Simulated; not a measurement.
**A Hubbard U under G0W0: BaTiO3 (R3m)**

Wanted: the sensitivity of G0W0 for BaTiO3 (R3m) to the U on Ti d.

Calculated with an electronic-structure code; G0W0 on a series of starts, plane waves, PAW.

## (1) The structure

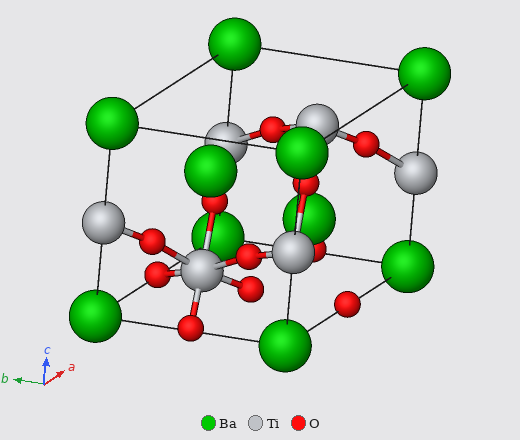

The cell as given, from a free direction (barium green, titanium light grey, oxygen red). This picture shows the conventional cell, with its axes. Some periodic images of atoms are drawn too.

As a file:

```cif
data_structure
_symmetry_space_group_name_H-M 'P 1'
_symmetry_Int_Tables_number 1
_cell_length_a 4.0042
_cell_length_b 4.0042
_cell_length_c 4.0042
_cell_angle_alpha 89.837
_cell_angle_beta 89.837
_cell_angle_gamma 89.837
_cell_volume 64.20
loop_
_atom_site_label
_atom_site_type_symbol
_atom_site_fract_x
_atom_site_fract_y
_atom_site_fract_z
_atom_site_occupancy
Ba1 Ba 0.00000 0.00000 0.00000 1
Ti2 Ti 0.48450 0.48450 0.48450 1
O3 O 0.50860 0.50860 0.01750 1
O4 O 0.01750 0.50860 0.50860 1
O5 O 0.50860 0.01750 0.50860 1
```

The cell and positions come from the Crystallography Open Database and are kept as given unless a step says otherwise. Spin-orbit coupling is left out unless a step names it.

## (2) Start LDA

Now the one-shot GW correction: screening in the RPA, then the self-energy of the levels asked for. This step takes PAW set soft_1 files.

This step: G0W0 on LDA, plane waves, PAW; PAW set soft_1.

File input.yaml:

```yaml
crystal:
  lattice:
    - [2.8273666084, 1.6323808724, 2.3183934932]
    - [-2.8273666084, 1.6323808724, 2.3183934932]
    - [0.0, -3.2647617449, 2.3183934932]
  atoms:
    - { symbol: Ba, position: [0.0, 0.0, 0.0] }
    - { symbol: Ti, position: [0.4845, 0.4845, 0.4845] }
    - { symbol: O, position: [0.5086, 0.5086, 0.0175] }
    - { symbol: O, position: [0.0175, 0.5086, 0.5086] }
    - { symbol: O, position: [0.5086, 0.0175, 0.5086] }
kpoints:
  mp_grid: { grid: [4, 4, 4] }
hamiltonian:
  xc: lda
  pseudopotentials: { kind: paw, paw: { folder: soft_1 }, xc_functional: pbe }
scf:
  occupations: { method: fixed }
gw:
  n_empty_bands: 267
  ecut_chi: 150.0
  qp_bands: [v2, c2]
  qp_kpoints: band_edges
  screening: { model: contour_deformation }
```

The run is started by

```console
> dft run input.yaml --threads 4 --pin off --max-ram 138240MiB --backend cuda --events-out ev --progress --plain --runs-dir out --devices 1 --max-vram 26GiB
```

Numbers of over 12 decimals in the logs are rounded to 6 here.

The program printed:

```text
GPUs: using 1 of 1 available (devices: 1).
Engine: dft, x86_64-unknown-linux-gnu
Pseudopotentials: kind: paw
Pseudopotential: Ba, paw, valence charge 10, recommended cutoff 420 eV (normal), soft_1/Ba.paw
Pseudopotential: Ti, paw, valence charge 12, recommended cutoff 420 eV (normal), soft_1/Ti.paw
Pseudopotential: O, paw, valence charge 6, recommended cutoff 420 eV (normal), soft_1/O.paw
Functional definition: SPW92
  exchange = slater_x
  correlation = pw_c
device memory: the entry about to start is reckoned to put 0.6 GiB on a device that reports 73.3 GiB free (of which the cap on the GPU budget leaves the run 26.0 GiB)
GPU FFT provider: cuFFT
GPU libraries: cuBLAS 13.8.2, cuFFT 12.4.0, cuSOLVER 12.3.4
Crystal: 5 atoms, lattice volume = 64.201 Å³
Basis set: ecut = 420 eV, 1237 PW (Γ)
Bands: 25, of which v1, the nominal top of the filled ones, is band 20 counted from 1 (19 counted from 0)
Symmetry: 6 space group operations
Space group: R3m (ITA 160), of the structure as read, at distance tolerance 4.0e-5 Å
k-points: 13 of 64 (time reversal used)
Non-local potential: Ba, projectors of the file, l = 0: 3, l = 1: 2, l = 2: 2, l = 3: 2
Non-local potential: Ti, projectors of the file, l = 0: 3, l = 1: 2, l = 2: 3, l = 3: 1
Non-local potential: O, projectors of the file, l = 0: 2, l = 1: 2, l = 2: 1
PAW form: soft (Blöchl's): semilocal exchange-correlation on the pseudo side does not see the compensation charge
PAW frozen core: Ba, regenerated for the run's functional, and the local potential with it (the file was generated under x = pbe(κ = 0.804, μ = 0.219515), c = pbe(β = 0.066725))
PAW frozen core: Ti, regenerated for the run's functional, and the local potential with it (the file was generated under x = pbe(κ = 0.804, μ = 0.219515), c = pbe(β = 0.066725))
PAW frozen core: O, regenerated for the run's functional, and the local potential with it (the file was generated under x = pbe(κ = 0.804, μ = 0.219515), c = pbe(β = 0.066725))
PAW one-centre angular grid: Ba, 194 points (default); XC on 64 Gauss nodes
PAW one-centre angular grid: Ti, 590 points (default); XC on 64 Gauss nodes
PAW one-centre angular grid: O, 110 points (default); XC on 64 Gauss nodes
Initial density: superposition of atomic densities (chi_scale 0.1, normalization cell, long waves kept (reshape's long-wave potential 0.00 eV rms))
Initial wavefunctions: pseudopotential atomic-orbital guess
GPU buffer pool allocated for 19683 grid points (all kernels)
GPU transforms: local potential and band sums: pruned to the plane-wave sphere, on 27×27×27
Functional: x = slater, c = lda
SCF iter   1: F=—  HF=-9905.097852 eV  |F-HF|=—  |Δ(HF+E_count)|=         —  Δρ=5.59e-2  dr2=1.95e0  ethr=3.10e-3  ⟨swp⟩=4.8  Hψ=1256  notcnv=0  defer=25
preconditioner: auto → Resta (q_TF=auto, 2.521 Å⁻¹)  ε∞=5.8  [insulator: Δε(μ)=2.556 eV  Ē_g=11.529 eV  n_scr=18 (ndim 8)  ℏωp=25.4 eV  f_vac=0.000  ε∞_Penn≈5.8]
SCF iter   2: F=—  HF=-9904.694431 eV  |F-HF|=—  |Δ(HF+E_count)|=   4.03e-1  Δρ=2.35e-2  dr2=4.91e-1  ethr=3.10e-3  ⟨swp⟩=2.5  Hψ=596  notcnv=0  defer=18
SCF iter   3: F=—  HF=-9904.624218 eV  |F-HF|=—  |Δ(HF+E_count)|=   7.02e-2  Δρ=1.78e-2  dr2=1.94e-1  ethr=1.23e-3  ⟨swp⟩=2.2  Hψ=543  notcnv=0  defer=26
SCF iter   4: F=—  HF=-9904.591466 eV  |F-HF|=—  |Δ(HF+E_count)|=   3.28e-2  Δρ=6.86e-3  dr2=3.54e-2  ethr=4.85e-4  ⟨swp⟩=2.4  Hψ=629  notcnv=0  defer=25
SCF iter   5: F=—  HF=-9904.584193 eV  |F-HF|=—  |Δ(HF+E_count)|=   7.27e-3  Δρ=1.62e-3  dr2=1.72e-3  ethr=8.84e-5  ⟨swp⟩=2.1  Hψ=458  notcnv=0  defer=36
SCF iter   6: F=—  HF=-9904.583861 eV  |F-HF|=—  |Δ(HF+E_count)|=   3.32e-4  Δρ=3.14e-4  dr2=7.01e-5  ethr=4.29e-6  ⟨swp⟩=2.2  Hψ=493  notcnv=0  defer=37
SCF iter   7: F=—  HF=-9904.583850 eV  |F-HF|=—  |Δ(HF+E_count)|=   1.10e-5  Δρ=3.17e-5  dr2=5.00e-7  ethr=1.75e-7  ⟨swp⟩=2.2  Hψ=497  notcnv=0  defer=15
[...]
NSCF: frozen V_eff on 1 k-points
device memory: the entry about to start is reckoned to put 0.3 GiB on a device that reports 62.5 GiB free (of which the cap on the GPU budget leaves the run 26.0 GiB)
NSCF: frozen V_eff on 1 k-points
SCF converged after 8 iterations
Free energy (F): -9904.583849 eV
Harris-Foulkes:  -9904.583849 eV  (|F-HF|=7.15e-9)
Internal energy: -9904.583849 eV  (E = F + TS)
E sigma→0 (E₀):  -9904.583849 eV
Fermi energy:    9.818031 eV
--- Per-component energies (eV) ---
  E_band       = -151.076828
  E_kinetic    = 942.908697
  E_local      = -2203.235027  (includes V_loc(G=0)·N_el)
  E_nonlocal   = 320.908708
  E_hartree    = 842.706114
  E_xc         = -526.072883
  E_vxc        = -549.301188  (∫ρ·V_xc dr)
  E_paw        = -6473.487251  (= ΣΔE_a)
  E_vpaw       = -347.775393  (= ΣTr[D̂ρ^β])
  E_aug_tail   = 0.002241  (compensation charges beyond the density's cutoff)
  E_ewald      = -2809.213684
  E_core_change = 0.899235  (= ΣΔE_core)
  E_smearing   = -0.000000  (= −TS)
  E_closure    = -0.000000  (closes the sum)
  Σ components = -9904.583849   (vs F -9904.583849, Δ=0.00e0)
--- Band table (eV; the first three rows and the last of 13) ---
  k-point 0: bands = [... 16 lower, 8.7190, 9.3230, 9.4671, 9.4671, 12.1724, 12.1724, 12.3276, 14.3943, ... 1 higher]
  k-point 1: bands = [... 16 lower, 8.3858, 8.6098, 9.1870, 9.2337, 12.2621, 12.8858, 12.9677, 14.3854, ... 1 higher]
  k-point 2: bands = [... 16 lower, 8.1369, 8.1936, 8.8900, 9.0296, 12.3296, 13.6160, 13.7113, 14.3554, ... 1 higher]
  k-point 12: bands = [... 16 lower, 7.5310, 9.8031, 9.8031, 9.8180, 14.1730, 14.3218, 14.3218, 16.4735, ... 1 higher]
--- G₀W₀: contour deformation, 7 samples at zero and on the imaginary axis and 1 off it, 64 q-points, 267 empty bands' worth ---
  eigenvalues of the whole cell's RPA ε∞ on this k-mesh (on a slab, of 1 + 4πα/V) = 5.3904, 5.8607, 5.8607; static W/v taken at q = 0 is 0.175482
  bands read: the sum over 287 bands ends inside a degenerate multiplet in 1 slot, whose members it reads at an even weight; the widest, k=0: bands 287 to 288 (counted from 1) at 1/2 each
  gw.qp_kpoints: band_edges: 9 of 13 stored k-points solved, in 1 pass; an edge of the gap read off the rows below is read off those points alone
    valence top: of the k-points left out ik 8 came nearest to being solved in a further pass, in band 20 (counted from 1, as in the quasiparticle table): it holds the edge there only if its correction is more favourable than any solved in that band by at least 0.464 eV; those differ by 0.070 eV
    conduction bottom: of the k-points left out ik 9 came nearest to being solved in a further pass, in band 21 (counted from 1, as in the quasiparticle table): it holds the edge there only if its correction is more favourable than any solved in that band by at least 0.976 eV; those differ by 0.040 eV
    ik  band        ε_KS         Σx   Σc(E_QP)       V_xc       Z   E_QP_lin       E_QP  E_QP is
     0    19      9.4671   -25.7743     4.0837   -21.4345  0.7298     9.2098     9.2109  root
     0    20      9.4671   -25.7743     4.0837   -21.4345  0.7298     9.2098     9.2109  root
     0    21     12.1724   -13.0308    -6.1884   -20.6661  0.7420    13.6575    13.6193  root
     0    22     12.1724   -13.0308    -6.1884   -20.6661  0.7420    13.6575    13.6193  root
     1    19      9.1870   -25.2030     3.9696   -20.9786  0.7278     8.9310     8.9322  root
     1    20      9.2337   -25.7688     4.2228   -21.2661  0.7278     8.9525     8.9539  root
     1    21     12.2621   -13.2466    -6.2412   -20.9404  0.7393    13.7542    13.7147  root
     1    22     12.8858   -13.9882    -6.5021   -21.9528  0.7246    14.3956    14.3483  root
     2    19      8.8900   -25.3107     4.1179   -20.9101  0.7254     8.6057     8.6072  root
     2    20      9.0296   -25.8908     4.3984   -21.1806  0.7264     8.7160     8.7178  root
     2    21     12.3296   -13.3375    -6.4034   -21.2203  0.7362    13.8517    13.8090  root
     2    22     13.6160   -14.6499    -7.0335   -23.1566  0.7027    15.1527    15.0892  root
     3    19      8.9276   -25.2422     4.1775   -20.7705  0.7269     8.6318     8.6335  root
     3    20      9.3435   -25.4470     4.4245   -20.6983  0.7230     9.0173     9.0194  root
[...]
10    22     13.9857   -14.6937    -7.3607   -23.5353  0.6940    15.5378    15.4665  root
    12    19      9.8031   -25.7385     4.5615   -20.8824  0.7221     9.5070     9.5086  root
    12    20      9.8180   -25.7631     4.5724   -20.8952  0.7221     9.5209     9.5225  root
    12    21     14.1730   -14.6101    -7.6418   -23.7242  0.6865    15.7218    15.6452  root
    12    22     14.3218   -14.7070    -7.7331   -23.9194  0.6832    15.8807    15.8011  root
```

The job ended after 13 s (1 × NVIDIA H100 80GB HBM3 (shared by 3 runs) with 4 threads of AMD EPYC 7R13 (Zen 3), shared host; peak memory 1.3 GiB).

Reading the cycles: dr2 is the Hartree energy of the density residual (eV), the measure of convergence; HF is the Harris–Foulkes estimate of the energy, which meets the free energy F at convergence.

Numbers from this step:

- bands summed: 287
- RPA ε∞ on this mesh (eigenvalues): 5.390, 5.861, 5.861
- plane waves in the screening matrix: 251
- q-points in the mesh: 64
- G0W0 gap on the mesh: 4.097 eV
- k of the valence top: -0.5, -0.5, -0.5
- k of the conduction bottom: 0, 0, 0
- starting gap on the mesh: 2.354 eV
- Z at the valence top: 0.7221
- Z at the conduction bottom: 0.7420
- least direct G0W0 gap on the computed points: 4.408 eV

The gap on the mesh goes from 2.35 eV to 4.10 eV, a correction of +1.74 eV. Between the two edge states, bare exchange in place of the xc potential would open the gap by 12.50 eV, and correlation takes back 10.76 eV.

## (3) Start LDA+U(Ti-d,1)

A Hubbard term shifts the chosen shell in the start, and with it the screening and the orbitals.

This step: G0W0 on LDA+U, plane waves, PAW; PAW set soft_1.

Edit input.yaml of step 2 so:

```diff
@@ -15,2 +15,5 @@
   xc: lda
+  hubbard:
+    projectors: ortho-atomic
+    sites: [{ species: Ti, l: d, u_eff: 1.0 }]
   pseudopotentials: { kind: paw, paw: { folder: soft_1 }, xc_functional: pbe }
```

The program printed:

```text
GPUs: using 1 of 1 available (devices: 1).
[...]
GPU FFT provider: cuFFT
GPU libraries: cuBLAS 13.8.2, cuFFT 12.4.0, cuSOLVER 12.3.4
Crystal: 5 atoms, lattice volume = 64.201 Å³
Basis set: ecut = 420 eV, 1237 PW (Γ)
Bands: 25, of which v1, the nominal top of the filled ones, is band 20 counted from 1 (19 counted from 0)
[... 1 set-up line left out ...]
[...]
k-points: 13 of 64 (time reversal used)
[...]
GPU buffer pool allocated for 19683 grid points (all kernels)
[...]
SCF iter   1: F=—  HF=-9904.226281 eV  |F-HF|=—  |Δ(HF+E_count)|=         —  Δρ=5.56e-2  dr2=2.11e0  ethr=3.10e-3  ⟨swp⟩=4.8  Hψ=1261  notcnv=0  defer=24
[...]
SCF iter   8: F=-9903.678717 eV  HF=-9903.678717 eV  |F-HF|=4.22e-9  |Δ(HF+E_count)|=   2.35e-7  Δρ=5.74e-6  dr2=1.72e-8  ethr=2.50e-10  ⟨swp⟩=6.5  Hψ=1443  notcnv=0
SCF 1 converged in 8 iterations: F = -9903.678717 eV  dr2 = 1.72e-8
[...]
Occupation matrices written to <dir>
[...]
0    19      9.5017   -25.7962     4.0983   -21.4110  0.7317     9.2135     9.2148  root
     0    20      9.5017   -25.7962     4.0983   -21.4110  0.7317     9.2135     9.2148  root
     0    21     12.2965   -12.9589    -6.2107   -20.4536  0.7420    13.6096    13.5806  root
     0    22     12.2965   -12.9589    -6.2107   -20.4536  0.7420    13.6096    13.5806  root
     1    19      9.2299   -25.2508     4.0058   -20.9464  0.7297     8.9297     8.9313  root
     1    20      9.2647   -25.7683     4.2265   -21.2340  0.7297     8.9552     8.9568  root
     1    21     12.3835   -13.1664    -6.2669   -20.7255  0.7393    13.7058    13.6756  root
     1    22     12.9884   -13.9145    -6.5173   -21.7538  0.7249    14.3473    14.3103  root
[...]
12    19      9.8445   -25.7644     4.5687   -20.8814  0.7243     9.5285     9.5303  root
    12    20      9.8596   -25.7888     4.5793   -20.8944  0.7243     9.5426     9.5444  root
    12    21     14.2380   -14.5437    -7.6211   -23.5331  0.6881    15.6688    15.6062  root
    12    22     14.3837   -14.6434    -7.7104   -23.7321  0.6849    15.8277    15.7620  root
[key lines of the parts left out:]
SCF converged after 8 iterations
Free energy (F): -9903.678717 eV
Fermi energy:    9.859554 eV
```

Wall time 8.5 s (1 × NVIDIA H100 80GB HBM3 (shared by 3 runs) with 4 threads); peak memory 1.3 GiB; 16 s of CPU time.

This step gave:

| Item | Value |
| --- | --- |
| bands summed | 287 |
| RPA ε∞ on this mesh (eigenvalues) | 5.318, 5.769, 5.769 |
| plane waves in the screening matrix | 251 |
| q-points in the mesh | 64 |
| G0W0 gap on the mesh | 4.036 eV |
| k of the valence top | -0.5, -0.5, -0.5 |
| k of the conduction bottom | 0, 0, 0 |
| starting gap on the mesh | 2.437 eV |
| Z at the valence top | 0.7243 |
| Z at the conduction bottom | 0.7420 |
| least direct G0W0 gap on the computed points | 4.366 eV |

Against the run with 4×4×4 mesh, 267 empty bands, screening to 150 eV, PAW set soft_1 files on LDA, the gap moves by −0.06 eV, while the start moved by +0.08 eV.

## (4) Start LDA+U(Ti-d,4)

Edit input.yaml of step 3 so:

```diff
@@ -17,3 +17,3 @@
     projectors: ortho-atomic
-    sites: [{ species: Ti, l: d, u_eff: 1.0 }]
+    sites: [{ species: Ti, l: d, u_eff: 4.0 }]
   pseudopotentials: { kind: paw, paw: { folder: soft_1 }, xc_functional: pbe }
```

The program printed:

```text
GPUs: using 1 of 1 available (devices: 1).
[...]
GPU FFT provider: cuFFT
GPU libraries: cuBLAS 13.8.2, cuFFT 12.4.0, cuSOLVER 12.3.4
Crystal: 5 atoms, lattice volume = 64.201 Å³
Basis set: ecut = 420 eV, 1237 PW (Γ)
Bands: 25, of which v1, the nominal top of the filled ones, is band 20 counted from 1 (19 counted from 0)
[... 1 set-up line left out ...]
[...]
k-points: 13 of 64 (time reversal used)
[...]
1    22     13.3399   -13.6782    -6.5659   -21.0800  0.7261    14.1890    14.1757  root
[...]
12    19      9.9736   -25.8496     4.5912   -20.8789  0.7314     9.5918     9.5941  root
    12    20      9.9892   -25.8735     4.6008   -20.8926  0.7314     9.6068     9.6091  root
    12    21     14.4657   -14.3161    -7.5655   -22.8864  0.6932    15.4989    15.4705  root
    12    22     14.6000   -14.4265    -7.6494   -23.1019  0.6902    15.6565    15.6260  root
[key lines of the parts left out:]
SCF converged after 8 iterations
Free energy (F): -9901.037970 eV
Fermi energy:    9.989204 eV
```

It took 12 s on 1 × NVIDIA H100 80GB HBM3 (shared by 3 runs) with 4 threads; peak memory 1.3 GiB; 22 s of CPU time.

This step gave:

```yaml
bands_summed: 287
rpa_eps_infinity_on_this_mesh_eigenvalues: 5.106, 5.499, 5.499
plane_waves_in_the_screening_matrix: 251
g0w0_gap_on_the_mesh: 3.837 eV
k_of_the_valence_top: -0.5, -0.5, -0.5
k_of_the_conduction_bottom: 0, 0, 0
starting_gap_on_the_mesh: 2.731 eV
least_direct_g0w0_gap_on_the_computed_points: 4.219 eV
```

Against the run with 4×4×4 mesh, 267 empty bands, screening to 150 eV, PAW set soft_1 files on LDA+U(Ti-d,1), the gap moves by −0.20 eV, while the start moved by +0.29 eV.

## (5) Start LDA+U(Ti-d,8)

Edit input.yaml of step 4 so:

```diff
@@ -17,3 +17,3 @@
     projectors: ortho-atomic
-    sites: [{ species: Ti, l: d, u_eff: 4.0 }]
+    sites: [{ species: Ti, l: d, u_eff: 8.0 }]
   pseudopotentials: { kind: paw, paw: { folder: soft_1 }, xc_functional: pbe }
```

The program printed:

```text
GPUs: using 1 of 1 available (devices: 1).
[...]
GPU FFT provider: cuFFT
GPU libraries: cuBLAS 13.8.2, cuFFT 12.4.0, cuSOLVER 12.3.4
Crystal: 5 atoms, lattice volume = 64.201 Å³
Basis set: ecut = 420 eV, 1237 PW (Γ)
Bands: 25, of which v1, the nominal top of the filled ones, is band 20 counted from 1 (19 counted from 0)
[... 1 set-up line left out ...]
[...]
k-points: 13 of 64 (time reversal used)
[...]
1    22     13.9388   -13.3718    -6.6064   -20.0073  0.7283    13.9680    13.9680  root
[...]
12    19     10.1554   -25.9790     4.6228   -20.8764  0.7416     9.6722     9.6756  root
    12    20     10.1719   -26.0033     4.6319   -20.8913  0.7416     9.6884     9.6918  root
    12    21     14.8779   -13.9376    -7.4942   -21.8068  0.7008    15.2559    15.2528  root
    12    22     14.9925   -14.0671    -7.5804   -22.0599  0.6977    15.4088    15.4049  root
[key lines of the parts left out:]
SCF converged after 9 iterations
Free energy (F): -9897.718813 eV
Fermi energy:    10.171931 eV
```

The job ended after 11 s (1 × NVIDIA H100 80GB HBM3 (shared by 3 runs) with 4 threads; peak memory 1.3 GiB).

Numbers from this step:

- bands summed: 287
- RPA ε∞ on this mesh (eigenvalues): 4.847, 5.169, 5.169
- plane waves in the screening matrix: 251
- G0W0 gap on the mesh: 3.544 eV
- k of the valence top: -0.5, -0.5, -0.5
- k of the conduction bottom: 0, 0, 0
- starting gap on the mesh: 3.273 eV
- least direct G0W0 gap on the computed points: 3.991 eV

Against the run with 4×4×4 mesh, 267 empty bands, screening to 150 eV, PAW set soft_1 files on LDA+U(Ti-d,4), the gap moves by −0.29 eV, while the start moved by +0.54 eV.

## (6) The series

All with 4×4×4 mesh, 267 empty bands, screening to 150 eV, PAW set soft_1 files. Times are wall times on 1 × NVIDIA H100 80GB HBM3 (shared by 3 runs) with 4 threads of AMD EPYC 7R13 (Zen 3), shared host, good to a factor of about two.

```
U on Ti d (eV)  starting gap (eV)  G0W0 gap (eV)  shift (eV)  mean RPA ε∞   time
             0               2.35           4.10       +1.74         5.70   13 s
             1               2.44           4.04       +1.60         5.62  8.5 s
             4               2.73           3.84       +1.11         5.37   12 s
             8               3.27           3.54       +0.27         5.06   11 s
```

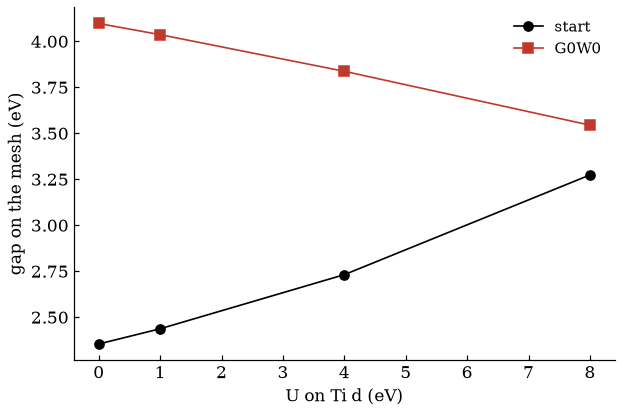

Starting and G0W0 gaps against the U on Ti d.

## (7) Results

```
LDA           : start 2.35 eV, G0W0 4.10 eV
LDA+U(Ti-d,1) : start 2.44 eV, G0W0 4.04 eV
LDA+U(Ti-d,4) : start 2.73 eV, G0W0 3.84 eV
LDA+U(Ti-d,8) : start 3.27 eV, G0W0 3.54 eV
known limits  : not at the basis limit; no spin-orbit coupling; coarse k mesh
```

**Reading.** From 0 to 8 eV the starting gap changes by +0.92 eV and the G0W0 gap by −0.55 eV, while the mean ε∞ goes from 5.70 to 5.06. The correction stays positive over the whole series, so no start here reproduces itself. Bands and cutoff are finite, so the gap is not at the basis limit. The miss can reach some tenths of an eV and take either sign; the mesh is an error of its own. The 4×4×4 mesh is coarse for this cell (its supercell is 16 Å along the shortest edge). The RPA ε∞ on it, from the LDA start, is 5.39 and 5.86; such meshes misread the long-range screening, most where the gap is narrow. The many-body steps are scalar-relativistic: spin-orbit coupling is not in them.

[Paths, hosts, dates, memory and timing lines, banners, echoed tables and standing remarks are left out of the program output.]

[Logs are printed without paths, hosts, clocks, repeated set-up lines and the standing remarks that a program may print on its own settings, such as how far it seeks lower states.]

[Runs of the session that timed out or met a known fault of the program may be left out.]

[Cells called generated may have been cut or substituted from an entry of the Crystallography Open Database or the Materials Project.]

[Hosts, paths, dates, database ids (printed as entryN), source tags and the programs' standing remarks are cut or masked in the printed files.]
